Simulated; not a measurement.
# SiH₃+ (triplet): one geometry, many settings at distance Si1–H2 = 1.333 Å

Aim: run SiH₃+ (triplet) at one geometry under a spread of methods and options, and see what each costs and gives.

The runs use an electronic-structure code, Gaussian basis; the settings change from run to run.

15 further runs of the same task are left out: 11 that didn't finish, 4 set aside as unsound or not needed.

## (1) The geometry

The geometry derives from a PBE0/def2-TZVP stationary point (not a proven minimum). One bond is set to the value named and the two fragments are kept rigid.

4 atoms, charge 1, spin multiplicity 3.

Atoms are counted from 1 here; the program's logs count them from 0.

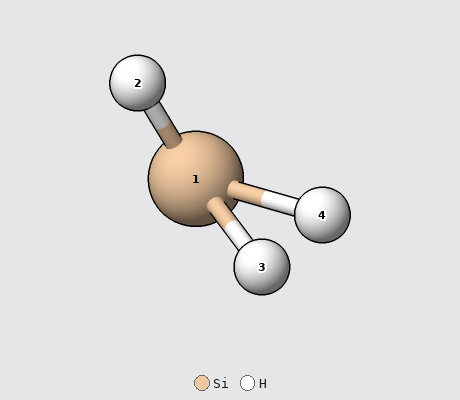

The structure; silicon light orange, hydrogen white; atoms are numbered from 1 in the order of the file.

Coordinates:

```
Si    0.00000    0.06318   -0.08129
H     0.00000   -1.09196   -0.74654
H     0.43932   -0.33423    1.50577
H    -0.43932   -0.33423    1.50577
```

## (2) CCSD(T) on ROHF/def2-SVPD

Contents of in.yaml:

```yaml
crystal:
  periodic: [false, false, false]
  atoms:
    - {symbol: Si, position_ang: [0.000000, 0.063178, -0.081287]}
    - {symbol: H, position_ang: [0.000000, -1.091955, -0.746536]}
    - {symbol: H, position_ang: [0.439321, -0.334234, 1.505767]}
    - {symbol: H, position_ang: [-0.439321, -0.334234, 1.505767]}
basis:
  gaussian: {orbitals: def2-SVPD}
total_charge: 1
magnetization: {spin_polarized: false, initial_magnetization: 2}
correlation: {method: ccsd_t, electrons: all}
```

On the command line:

```sh
dft run in.yaml --threads 1 --pin off --events-out ev --progress --plain --max-ram 2393MiB
```

The log of the run:

```text
Functional definition: HF
  name "HF"
  cite "Fock, Z. Phys. 61, 126 (1930) doi:10.1007/BF01340294"
  parent pbe
  exchange = exact_x
  correlation = 0
469 factors; integrals over basis functions are off by at most 9.6e-4 eV
mean field evaluation 1: about -7894.4328 eV, gradient 8.8e0 eV
mean field evaluation 2: about -7894.4327 eV, gradient 8.8e0 eV
mean field evaluation 4: about -7895.2551 eV, gradient 6.6e-1 eV
mean field evaluation 8: about -7895.2639 eV, gradient 1.0e-3 eV
mean field evaluation 16: about -7895.2639 eV, gradient 2.9e-6 eV
mean field -7895.26386351 eV, -290.1455953820 hartree, gradient 2.9e-6 eV, S^2 2.000000; 0 other end points of the search recorded, 0 dependent functions left out
reference -7895.26386351 eV, -290.1455953820 hartree; 9, 7 occupied and 39, 41 virtual orbitals, 469 factors
second order -2.38749077 eV of doubles, -0.02709616 eV of singles
cycle   1  -2.85117005 eV  change   -4.4e-1 eV  update   5.1e-2
cycle   2  -3.02721477 eV  change   -1.8e-1 eV  update   2.1e-2
cycle   3  -3.03506470 eV  change   -7.8e-3 eV  update   7.6e-3
cycle   4  -3.03677200 eV  change   -1.7e-3 eV  update   2.5e-3
cycle   5  -3.03664446 eV  change    1.3e-4 eV  update   8.8e-4
cycle   6  -3.03667048 eV  change   -2.6e-5 eV  update   2.8e-4
cycle   7  -3.03677824 eV  change   -1.1e-4 eV  update   1.0e-4
cycle   8  -3.03677103 eV  change    7.2e-6 eV  update   4.5e-5
cycle   9  -3.03675679 eV  change    1.4e-5 eV  update   1.6e-5
perturbative correction -0.06389642 eV, -0.0023481502 hartree
Total energy: -7898.36451672 eV, -290.2595422859 hartree
```

Wall time 1.6 s (1 thread of AMD EPYC 7R43, shared host).

From the report: correlation -3.1007 eV; T1 0.013; largest double amplitude 0.03.

## (3) MRCISD+Q(2,3)/STO-3G

Changes to in.yaml since step 2:

```diff
@@ -8,5 +8,5 @@
 basis:
-  gaussian: {orbitals: def2-SVPD}
+  gaussian: {orbitals: STO-3G}
 total_charge: 1
 magnetization: {spin_polarized: false, initial_magnetization: 2}
-correlation: {method: ccsd_t, electrons: all}
+correlation: {method: fic_mrcisd_q, electrons: all, active_space: {window: {electrons: 2, orbitals: 3}}}
```

Same command.

The log of the run (excerpt; [...] marks lines left out):

```text
Functional definition: HF
  name "HF"
  cite "Fock, Z. Phys. 61, 126 (1930) doi:10.1007/BF01340294"
  parent pbe
[...]
129 factors; integrals over basis functions are off by at most 4.0e-5 eV
[...]
mean field -7807.79342166 eV, -286.9311159337 hartree, gradient 5.3e-7 eV, S^2 2.000000; 0 other end points of the search recorded, 0 dependent functions left out
reference -7807.79342166 eV, -286.9311159337 hartree; 9, 7 occupied and 3, 5 virtual orbitals, 129 factors
state -7807.79342166 eV, -286.9311159337 hartree
contracted CI cycle   1: correlation 0.00000000 eV, 0.0000000000 hartree, residual 7.94e0 eV
contracted CI cycle   2: correlation -1.26280409 eV, -0.0464071944 hartree, residual 2.07e0 eV
contracted CI cycle   3: correlation -1.30165077 eV, -0.0478347834 hartree, residual 3.57e-1 eV
contracted CI cycle   4: correlation -1.30350036 eV, -0.0479027548 hartree, residual 9.86e-2 eV
contracted CI cycle   5: correlation -1.30367908 eV, -0.0479093226 hartree, residual 3.27e-2 eV
contracted CI cycle   6: correlation -1.30369496 eV, -0.0479099062 hartree, residual 8.71e-3 eV
contracted CI cycle   7: correlation -1.30369580 eV, -0.0479099368 hartree, residual 2.19e-3 eV
contracted CI cycle   8: correlation -1.30369584 eV, -0.0479099386 hartree, residual 5.90e-4 eV
state -7807.79342166 eV, -286.9311159337 hartree; corrected -7809.14470479 eV, -286.9807746725 hartree
WARN: 1 active orbitals are nearly empty or full. The corrections depend on them more than the energy does, and are more stable in an active space without them
Total energy: -7809.14470479 eV, -286.9807746725 hartree
```

Run time: 0.3 s. Hardware: 1 thread of AMD EPYC 7R43, shared host.

From the report: 4 determinants; active occupations 1.00, 1.00, 0.00. The report marks this result as in doubt.

## (4) BCCD/def2-SVP

Contents of in.yaml:

```yaml
crystal:
  periodic: [false, false, false]
  atoms:
    - {symbol: Si, position_ang: [0.000000, 0.063178, -0.081287]}
    - {symbol: H, position_ang: [0.000000, -1.091955, -0.746536]}
    - {symbol: H, position_ang: [0.439321, -0.334234, 1.505767]}
    - {symbol: H, position_ang: [-0.439321, -0.334234, 1.505767]}
basis:
  gaussian: {orbitals: def2-SVP}
total_charge: 1
magnetization: {spin_polarized: true, initial_magnetization: 2}
hamiltonian: {xc: {name: PBE}}
correlation: {method: bccd, electrons: outside_noble_gas}
scf: {lower_state_search: light}
```

Same command.

The log of the run (excerpt; [...] marks lines left out):

```text
Functional definition: PBE
  name "PBE"
  cite "Perdew, Burke & Ernzerhof, Phys. Rev. Lett. 77, 3865 (1996) doi:10.1103/PhysRevLett.77.3865"
  parent pbe
[...]
324 factors; integrals over basis functions are off by at most 1.2e-3 eV
[...]
mean field -7906.51887849 eV, -290.5592095536 hartree, gradient 3.1e-6 eV, S^2 2.001499; 0 other end points of the search recorded, 0 dependent functions left out
5 core orbitals not correlated: weight in the atoms' cores, before any rotation towards them, 1.000 or more for the frozen orbitals, at most 0.000 for the correlated occupied ones
reference -7894.90334946 eV, -290.1323467351 hartree; 4, 2 occupied and 24, 26 virtual orbitals, 324 factors
second order -2.20244514 eV of doubles, -0.15004702 eV of singles
cycle   1  -2.76333579 eV  change   -4.1e-1 eV  update   4.4e-2
[...]
cycle   9  -2.90362836 eV  change    5.9e-6 eV  update   5.1e-6
Total energy: -7897.80697782 eV, -290.2390531090 hartree
```

It took 0.69 s on 1 thread of AMD EPYC 7R43, shared host.

From the report: ⟨S²⟩ of the determinant 2.001 (pure triplet: 2.00); correlation -2.9036 eV; largest double amplitude 0.04.

## (5) CCSDTQ on UHF/STO-3G

Changes to in.yaml since step 4:

```diff
@@ -8,7 +8,7 @@
 basis:
-  gaussian: {orbitals: def2-SVP}
+  gaussian: {orbitals: STO-3G}
 total_charge: 1
 magnetization: {spin_polarized: true, initial_magnetization: 2}
-hamiltonian: {xc: {name: PBE}}
-correlation: {method: bccd, electrons: outside_noble_gas}
-scf: {lower_state_search: light}
+correlation: {method: ccsdtq, electrons: outside_noble_gas}
+accuracy: high
+output: {forces: true}
```

Launched as before.

The log of the run (excerpt; [...] marks lines left out):

```text
Functional definition: HF
  name "HF"
  cite "Fock, Z. Phys. 61, 126 (1930) doi:10.1007/BF01340294"
  parent pbe
[...]
181 factors; integrals over basis functions are off by at most 1.0e-8 eV
[...]
mean field -7807.79760242 eV, -286.9312695737 hartree, gradient 3.8e-8 eV, S^2 2.000507; 0 other end points of the search recorded, 0 dependent functions left out
5 core orbitals not correlated: weight in the atoms' cores, before any rotation towards them, 1.000 or more for the frozen orbitals, at most 0.000 for the correlated occupied ones
reference -7807.79760242 eV, -286.9312695737 hartree; 4, 2 occupied and 3, 5 virtual orbitals, 181 factors
second order -0.81100852 eV of doubles, -0.00000000 eV of singles
cycle   1  -1.08511722 eV  change   -2.7e-1 eV  update   4.4e-2
[...]
cycle  19  -1.26436453 eV  change  -4.8e-11 eV  update  5.1e-10
[...]
Total energy: -7809.06196695 eV, -286.9777341131 hartree
Atom 0 at     0.000000     0.063178    -0.081287 Å, force    -0.000000     4.273586     0.581435 eV/Å
Atom 1 at     0.000000    -1.091955    -0.746536 Å, force     0.000000    -3.768383    -1.945385 eV/Å
Atom 2 at     0.439321    -0.334234     1.505767 Å, force    -0.140686    -0.252602     0.681975 eV/Å
Atom 3 at    -0.439321    -0.334234     1.505767 Å, force     0.140686    -0.252602     0.681975 eV/Å
Dipole moment:     0.000000     0.063407     0.284132 e Å
```

Wall time 37 s (1 thread of AMD EPYC 7R43, shared host).

From the report: ⟨S²⟩ of the determinant 2.001 (pure triplet: 2.00); correlation -1.2644 eV; T1 0.009; largest double amplitude 0.06.

## (6) The runs in one table

 † marks a result that the program doubts.

| level | correlated | functions | energy (eV) | time |
| --- | --- | --- | --- | --- |
| CCSD(T) on ROHF/def2-SVPD | all | 48 | -7898.3645 | 1.6 s |
| MRCISD+Q(2,3)/STO-3G † | all | 12 | -7809.1447 | 0.3 s |
| BCCD/def2-SVP (on PBE orbitals) | outside noble gas | 33 | -7897.8070 | 0.69 s |
| CCSDTQ on UHF/STO-3G | outside noble gas | 12 | -7809.0620 | 37 s |

## (7) Outcome

| quantity | value |
| --- | --- |
| runs | 4 |
| quickest | MRCISD+Q(2,3)/STO-3G †, 0.3 s |
| slowest | CCSDTQ on UHF/STO-3G, 37 s |

In words: Total energies in different bases, with other cores or another treatment of relativity can't be set against each other. CCSDTQ on UHF/STO-3G took 122 times as long as MRCISD+Q(2,3)/STO-3G †; the jobs differ in more than the method.
